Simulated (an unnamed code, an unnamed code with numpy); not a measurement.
# Electron–phonon renormalisation of the gap of GaAs, part 4 of 5

Aim: by how much do lattice vibrations shift the gap of GaAs at 0 K and on heating? The cell was relaxed beforehand at this level; its volume lies 2.7 % under that of the starting entry.

unnamed code; DFT LDA, scalar-relativistic, plane waves, PAW.

So far. Step 11 (Reference at rest, 54 atoms): The run ends at a pressure of -0.04 GPa. Step 13 (Phonons, q mesh 4×4×4): The highest branch reaches 286 cm⁻¹ on this path, at Γ. No branch goes imaginary on this path.

### 14. Reference at rest, 128 atoms

System of this step: GaAs. The cell holds 128 atoms: 64 Ga and 64 As. Cell: a = 15.848 Å, b = 15.848 Å, c = 15.848 Å, α = 60.0°, β = 60.0°, γ = 60.0°. It derives from GaAs, repeated 4×4×4.

Contents of input.yaml:

```yaml
crystal:
  lattice:
    - [0.0, 11.2063025096, 11.2063025096]
    - [11.2063025096, 0.0, 11.2063025096]
    - [11.2063025096, 11.2063025096, 0.0]
  atoms:
    - { symbol: Ga, position: [0.0, 0.0, 0.0] }
    - { symbol: Ga, position: [0.25, 0.0, 0.0] }
    - { symbol: Ga, position: [0.5, 0.0, 0.0] }
    - { symbol: Ga, position: [0.75, 0.0, 0.0] }
    - { symbol: Ga, position: [0.0, 0.25, 0.0] }
    - { symbol: Ga, position: [0.25, 0.25, 0.0] }
    - { symbol: Ga, position: [0.5, 0.25, 0.0] }
    - { symbol: Ga, position: [0.75, 0.25, 0.0] }
    - { symbol: Ga, position: [0.0, 0.5, 0.0] }
    - { symbol: Ga, position: [0.25, 0.5, 0.0] }
    - { symbol: Ga, position: [0.5, 0.5, 0.0] }
    - { symbol: Ga, position: [0.75, 0.5, 0.0] }
    - { symbol: Ga, position: [0.0, 0.75, 0.0] }
    - { symbol: Ga, position: [0.25, 0.75, 0.0] }
    - { symbol: Ga, position: [0.5, 0.75, 0.0] }
    - { symbol: Ga, position: [0.75, 0.75, 0.0] }
    - { symbol: Ga, position: [0.0, 0.0, 0.25] }
    - { symbol: Ga, position: [0.25, 0.0, 0.25] }
    - { symbol: Ga, position: [0.5, 0.0, 0.25] }
    - { symbol: Ga, position: [0.75, 0.0, 0.25] }
    - { symbol: Ga, position: [0.0, 0.25, 0.25] }
    - { symbol: Ga, position: [0.25, 0.25, 0.25] }
    - { symbol: Ga, position: [0.5, 0.25, 0.25] }
    - { symbol: Ga, position: [0.75, 0.25, 0.25] }
    - { symbol: Ga, position: [0.0, 0.5, 0.25] }
    - { symbol: Ga, position: [0.25, 0.5, 0.25] }
    - { symbol: Ga, position: [0.5, 0.5, 0.25] }
    - { symbol: Ga, position: [0.75, 0.5, 0.25] }
    - { symbol: Ga, position: [0.0, 0.75, 0.25] }
    - { symbol: Ga, position: [0.25, 0.75, 0.25] }
[... 92 atom lines left out ...]
    - { symbol: As, position: [0.6875, 0.6875, 0.9375] }
    - { symbol: As, position: [0.9375, 0.6875, 0.9375] }
    - { symbol: As, position: [0.1875, 0.9375, 0.9375] }
    - { symbol: As, position: [0.4375, 0.9375, 0.9375] }
    - { symbol: As, position: [0.6875, 0.9375, 0.9375] }
    - { symbol: As, position: [0.9375, 0.9375, 0.9375] }
kpoints:
  mp_grid: { grid: [2, 2, 2] }
hamiltonian:
  xc: lda
scf:
  occupations: { method: gaussian, width: 0.01 }
  n_extra_bands: 32
output:
  stress: true
  eigenvalues: true
  eigenstates: { kpoints: [[0.0, 0.0, 0.0], [0.0, 0.0, 0.0]] }
```

Command:

```console
> dft run input.yaml --threads 16 --pin off --max-ram 61440MiB --backend cuda --events-out ev --progress --plain --runs-dir out
```

Numbers of over 12 decimals in the logs are rounded to 6 here.

The log of the run:

```text
[...]
Crystal: 128 atoms, lattice volume = 2814.602 Å³
Basis set: ecut = 420 eV, 55009 PW (Γ)
Bands: 928, of which v1, the nominal top of the filled ones, is band 896 counted from 1 (895 counted from 0)
Symmetry: 1536 space group operations
[...]
k-points: 3 of 8
[...]
SCF iter   1: F=—  HF=-542802.914901 eV  |F-HF|=—  |Δ(HF+E_count)|=         —  Δρ=5.18e-3  dr2=4.53e-1  ethr=1.77e-3  ⟨swp⟩=6.0  Hψ=10002  notcnv=0  defer=13
[...]
SCF iter   8: F=-542802.707217 eV  HF=-542802.707217 eV  |F-HF|=3.73e-9  |Δ(HF+E_count)|=   8.44e-7  Δρ=2.07e-6  dr2=8.47e-8  ethr=5.58e-12  ⟨swp⟩=7.7  Hψ=13129  notcnv=0
SCF 1 converged in 8 iterations: F = -542802.707217 eV  dr2 = 8.47e-8
[...]
SCF converged after 8 iterations
Free energy (F): -542802.707217 eV
[...]
Internal energy: -542802.707217 eV  (E = F + TS)
E sigma→0 (E₀):  -542802.707217 eV
Fermi energy:    8.485252 eV
[...]
```

Wall time 7.5 s (1 × NVIDIA GB200 with 16 threads of Arm Neoverse V2, shared host); peak memory 1.9 GiB; 15 s of CPU time.

From the run's Fermi level; bands 1 to 896 are filled. Levels at the listed points:

| k1 | k2 | k3 | band 894 (eV) | band 895 (eV) | band 896 (eV) | band 897 (eV) | band 898 (eV) | band 899 (eV) |
| --- | --- | --- | --- | --- | --- | --- | --- | --- |
| 0 | 0 | 0 | -0.2431 | -0.2431 | -0.2431 | 0.2429 | 0.6789 | 0.6789 |
| 0 | 0 | 0 | -0.2431 | -0.2431 | -0.2431 | 0.2429 | 0.6789 | 0.6789 |

The run ends at a pressure of -0.02 GPa.

### 15. The gap's renormalisation, supercell 4×4×4, supercell k mesh 2×2×2

This step: DFT LDA, scalar-relativistic, plane waves, PAW (unnamed code with numpy post-processing).

Fixed cell; edges from the mean electrostatic potential; means over the degenerate sets; no Froehlich term for waves longer than the supercell. Renormalisation, by row:

```
T (K)  pairs of lines  gap shift (meV)  standard error (meV)  valence edge (meV)  conduction edge (meV)  potential energy (meV/atom)  harmonic value (meV/atom)  pressure change (GPa)
    0               2            -22.2                   1.5                13.9                   -8.4                        16.84                      16.83                   0.19
  300               2            -56.8                   3.7                27.7                  -29.1                        41.06                      41.34                   0.27
  600               2           -105.7                   7.6                49.8                  -55.8                        77.28                      78.41                   0.48
```

### 16. Another volume, V/V0 0.985

A slightly different volume, for the modes' and the gap's change with it.

This step: DFT LDA, scalar-relativistic, plane waves, PAW (unnamed code).

System of this step: GaAs. The structure is cubic, space group F-43m (No. 216). Conventional cell: a = 5.575 Å, b = 5.575 Å, c = 5.575 Å, α = 90.00°, β = 90.00°, γ = 90.00°. Nearest to Ga lie 4 As at 2.41 Å. Nearest to As lie 4 Ga at 2.41 Å. Farther neighbours are not listed.

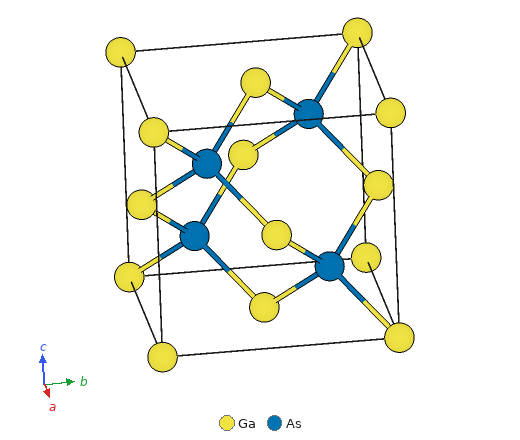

The cell of this step (gallium yellow, arsenic blue). Bonds to atoms that aren't drawn are left out. Some periodic images of atoms are drawn too.

Contents of input.yaml:

```yaml
crystal:
  lattice:
    - [0.0, 2.7874971204, 2.7874971204]
    - [2.7874971204, 0.0, 2.7874971204]
    - [2.7874971204, 2.7874971204, 0.0]
  atoms:
    - { symbol: Ga, position: [0.0, 0.0, 0.0] }
    - { symbol: As, position: [0.75, 0.75, 0.75] }
kpoints:
  mp_grid: { grid: [12, 12, 12] }
hamiltonian:
  xc: lda
scf:
  occupations: { method: fixed }
output:
  forces: true
  stress: true
  eigenvalues: true
```

The log of the run:

```text
[...]
GPU FFT provider: cuFFT
GPU libraries: cuBLAS 13.8.1, cuFFT 12.4.0, cuSOLVER 12.3.2
[...]
Crystal: 2 atoms, lattice volume = 43.318 Å³
Basis set: ecut = 420 eV, 869 PW (Γ)
Bands: 18, of which v1, the nominal top of the filled ones, is band 14 counted from 1 (13 counted from 0)
Symmetry: 24 space group operations
[...]
k-points: 72 of 1728 (time reversal used)
[...]
GPU buffer pool allocated for 19683 grid points (all kernels)
[...]
SCF iter   1: F=—  HF=-8481.298066 eV  |F-HF|=—  |Δ(HF+E_count)|=         —  Δρ=5.25e-3  dr2=7.35e-3  ethr=1.77e-3  ⟨swp⟩=4.6  Hψ=5684  notcnv=0  defer=117
[...]
SCF iter   6: F=-8481.295182 eV  HF=-8481.295182 eV  |F-HF|=1.29e-8  |Δ(HF+E_count)|=   2.04e-8  Δρ=5.88e-6  dr2=8.81e-9  ethr=3.24e-10  ⟨swp⟩=4.8  Hψ=6387  notcnv=0
SCF 1 converged in 6 iterations: F = -8481.295182 eV  dr2 = 8.81e-9
[...]
SCF converged after 6 iterations
Free energy (F): -8481.295182 eV
[...]
Internal energy: -8481.295182 eV  (E = F + TS)
E sigma→0 (E₀):  -8481.295182 eV
Fermi energy:    8.452319 eV
[...]
--- Stress (GPa, compression-positive) ---
        1.166608      -0.000000      -0.000000
       -0.000000       1.166608       0.000000
       -0.000000       0.000000       1.166608
  P = ⅓ Tr σ = 1.1666 GPa (11.666 kbar)
--- Band table (eV; the first three rows and the last of 72) ---
  k-point 0: bands = [... 10 lower, -4.6394, 8.4523, 8.4523, 8.4523, 9.0548, 12.1513, 12.1513, 12.1513]
  k-point 1: bands = [... 10 lower, -4.5524, 7.2172, 8.3300, 8.3300, 9.8815, 12.3165, 12.3301, 12.3301]
  k-point 2: bands = [... 10 lower, -4.2992, 5.6579, 8.0449, 8.0449, 10.1109, 12.7260, 12.7260, 13.1633]
  k-point 71: bands = [... 10 lower, -1.8918, 1.5845, 4.6955, 4.8863, 13.1146, 13.1856, 13.8904, 14.4282]
```

Elapsed: 1.7 s, on 1 × NVIDIA GB200 with 16 threads; peak memory 1 GiB; 2.2 s of CPU time.

Numbers from this step:

* free energy: -8481.2952 eV
* pressure: 1.167 GPa
* energy per atom: -4240.6476 eV
* volume per atom: 21.66 Å³
* gap on the ground-state mesh: 0.6025 eV
* direct gap on the ground-state mesh: 0.6025 eV

At this level the gap is 0.60 eV on the k-mesh of the self-consistent run, which can miss the band edges.

### 17. Band edges at this volume, V/V0 0.985

input.yaml, the sections that differ from step 16:

```yaml
scf:
  occupations: { method: gaussian, width: 0.01 }
  n_extra_bands: 8
output:
  eigenvalues: true
  eigenstates: { kpoints: [[0.0, 0.0, 0.0], [0.0, 0.0, 0.0]] }
checkpoint:
  read: start.run
  write: ck
  compress: false
  write_wavefunctions: false
  write_every: 100000
# crystal, kpoints, hamiltonian: as in step 16
```

The log of the run:

```text
[...]
GPU FFT provider: cuFFT
GPU libraries: cuBLAS 13.8.1, cuFFT 12.4.0, cuSOLVER 12.3.2
[...]
Crystal: 2 atoms, lattice volume = 43.318 Å³
Basis set: ecut = 420 eV, 869 PW (Γ)
Bands: 22, of which v1, the nominal top of the filled ones, is band 14 counted from 1 (13 counted from 0)
Symmetry: 24 space group operations
[...]
k-points: 72 of 1728 (time reversal used)
[...]
Stability of the state it starts from, as read at its close in the unpolarized treatment: not read negative (Ritz values of 1 − χ₀K, real part plus size of imaginary part, from 1.0 to 1.5, by its mixing steps under the symmetry group of the SCF that read it)
[...]
GPU buffer pool allocated for 19683 grid points (all kernels)
[...]
SCF iter   3: F=-8481.295182 eV  HF=-8481.295182 eV  |F-HF|=9.09e-12  |Δ(HF+E_count)|=  5.35e-10  Δρ=1.31e-6  dr2=3.88e-10  ethr=5.64e-12  ⟨swp⟩=1.3  Hψ=4141  notcnv=0
SCF 1 converged in 3 iterations: F = -8481.295182 eV  dr2 = 3.88e-10
[...]
SCF converged after 3 iterations
Free energy (F): -8481.295182 eV
[...]
Internal energy: -8481.295182 eV  (E = F + TS)
E sigma→0 (E₀):  -8481.295182 eV
Fermi energy:    8.753609 eV
[...]
--- Band table (eV; the first three rows and the last of 72) ---
  k-point 0: bands = [... 10 lower, -4.6395, 8.4523, 8.4523, 8.4523, 9.0548, 12.1513, 12.1513, 12.1513, ... 4 higher]
  k-point 1: bands = [... 10 lower, -4.5525, 7.2172, 8.3300, 8.3300, 9.8815, 12.3164, 12.3300, 12.3300, ... 4 higher]
  k-point 2: bands = [... 10 lower, -4.2993, 5.6578, 8.0449, 8.0449, 10.1109, 12.7260, 12.7260, 13.1633, ... 4 higher]
  k-point 71: bands = [... 10 lower, -1.8919, 1.5844, 4.6955, 4.8863, 13.1146, 13.1856, 13.8904, 14.4281, ... 4 higher]
```

Elapsed: 2.2 s, on 1 × NVIDIA GB200 with 16 threads; peak memory 1 GiB.

From the run's Fermi level; bands 1 to 14 are filled. Levels at the listed points:

```
k1  k2  k3  band 12 (eV)  band 13 (eV)  band 14 (eV)  band 15 (eV)  band 16 (eV)  band 17 (eV)
 0   0   0       -0.3013       -0.3013       -0.3013        0.3011         3.398         3.398
 0   0   0       -0.3013       -0.3013       -0.3013        0.3011         3.398         3.398
```

### 18. Phonons, q mesh 4×4×4, V/V0 0.985

input.yaml, the sections that differ from step 17:

```yaml
scf:
  occupations: { method: fixed }
output:
  eigenvalues: true
phonons:
  method: dfpt
  qmesh: [4, 4, 4]
  temperatures: { t_max: 1000, t_step: 50 }
  qpath:
    path:
      - [[0.0, 0.0, 0.0], [0.5, 0.0, 0.5], [0.5, 0.25, 0.75], [0.375, 0.375, 0.75], [0.0, 0.0, 0.0], [0.5, 0.5, 0.5], [0.625, 0.25, 0.625], [0.5, 0.25, 0.75], [0.5, 0.5, 0.5], [0.375, 0.375, 0.75]]
      - [[0.625, 0.25, 0.625], [0.5, 0.0, 0.5]]
    npoints: 10
# crystal, kpoints, hamiltonian: as in step 17
# checkpoint: removed
```

The log of the run:

```text
[...]
Crystal: 2 atoms, lattice volume = 43.318 Å³
Basis set: ecut = 420 eV, 869 PW (Γ), exchange–correlation on 54×54×54 points (8 copies of the dense FFT grid, shifted against one another)
Bands: 18, of which v1, the nominal top of the filled ones, is band 14 counted from 1 (13 counted from 0)
Symmetry: 24 space group operations
k-points: 72 of 1728 (time reversal used)
[...]
ω (cm⁻¹)  modes    IR ((D/Å)²/amu)
[...]
optical modes at Γ + LO–TO along q̂ = [0.0000, 1.0000, 0.0000]:
      ω (cm⁻¹)  modes    IR ((D/Å)²/amu)
        273.71      2             5.2796
        290.68      1             2.6398
  optical modes at Γ + LO–TO along q̂ = [0.0000, 0.0000, 1.0000]:
      ω (cm⁻¹)  modes    IR ((D/Å)²/amu)
        273.71      2             5.2796
        290.68      1             2.6398
--- Phonons (arbitrary-q DFPT): 8 irreducible q on the 4×4×4 mesh ---
[...]
interpolated dispersion: 103 rows × 6 modes
[...]
[key lines of the parts left out:]
SCF converged after 9 iterations
```

The job ended after 10 s (1 × NVIDIA GB200 with 16 threads; peak memory 2.5 GiB).

### 19. Another volume, V/V0 1.015

A slightly different volume, for the modes' and the gap's change with it.

The cell differs from the one that the last finished run ended in (a 3.942 → 3.982 Å, b 3.942 → 3.982 Å, c 3.942 → 3.982 Å).

input.yaml, the sections that differ from step 18:

```yaml
crystal:
  lattice:
    - [0.0, 2.8155140441, 2.8155140441]
    - [2.8155140441, 0.0, 2.8155140441]
    - [2.8155140441, 2.8155140441, 0.0]
  atoms:
    - { symbol: Ga, position: [0.0, 0.0, 0.0] }
    - { symbol: As, position: [0.75, 0.75, 0.75] }
output:
  forces: true
  stress: true
  eigenvalues: true
# kpoints, hamiltonian, scf: as in step 18
# phonons: removed
```

The log of the run:

```text
[...]
GPU FFT provider: cuFFT
GPU libraries: cuBLAS 13.8.1, cuFFT 12.4.0, cuSOLVER 12.3.2
[...]
Crystal: 2 atoms, lattice volume = 44.638 Å³
Basis set: ecut = 420 eV, 893 PW (Γ)
Bands: 18, of which v1, the nominal top of the filled ones, is band 14 counted from 1 (13 counted from 0)
Symmetry: 24 space group operations
[...]
--- Band table (eV; the first three rows and the last of 72) ---
  k-point 0: bands = [... 10 lower, -4.8360, 8.0335, 8.0335, 8.0335, 8.4084, 11.7251, 11.7251, 11.7251]
  k-point 1: bands = [... 10 lower, -4.7529, 6.7607, 7.9171, 7.9171, 9.3004, 11.8685, 11.8967, 11.8967]
  k-point 2: bands = [... 10 lower, -4.5109, 5.2494, 7.6444, 7.6444, 9.5683, 12.2795, 12.2795, 12.6453]
  k-point 71: bands = [... 10 lower, -2.2323, 1.2963, 4.4220, 4.6125, 12.6252, 12.6782, 13.3735, 13.9954]
[key lines of the parts left out:]
SCF converged after 6 iterations
Free energy (F): -8481.295344 eV
Fermi energy:    8.033504 eV
P = ⅓ Tr σ = -1.0650 GPa (-10.650 kbar)
```

Run time: 1.2 s. Hardware: 1 × NVIDIA GB200 with 16 threads; peak memory 1.1 GiB.

This step gave:

| Property | Result |
| --- | --- |
| free energy | -8481.2953 eV |
| pressure | -1.065 GPa |
| energy per atom | -4240.6477 eV |
| volume per atom | 22.32 Å³ |
| gap on the ground-state mesh | 0.3749 eV |
| direct gap on the ground-state mesh | 0.3749 eV |

Between step 16 and this run (V/V0 1.015) the value for the gap on the ground-state mesh moves from 0.602 eV to 0.375 eV.

(Continued in part 5 of 5.)

[Launcher and loader lines and one remark on files are left out of these logs.]

[Logs are printed without paths, hosts, clocks, repeated set-up lines and the standing remarks that a program may print on its own settings, such as how far it seeks lower states.]

[Hosts, paths, dates, database ids (printed as entryN), source tags and the programs' standing remarks are cut or masked in the printed files.]
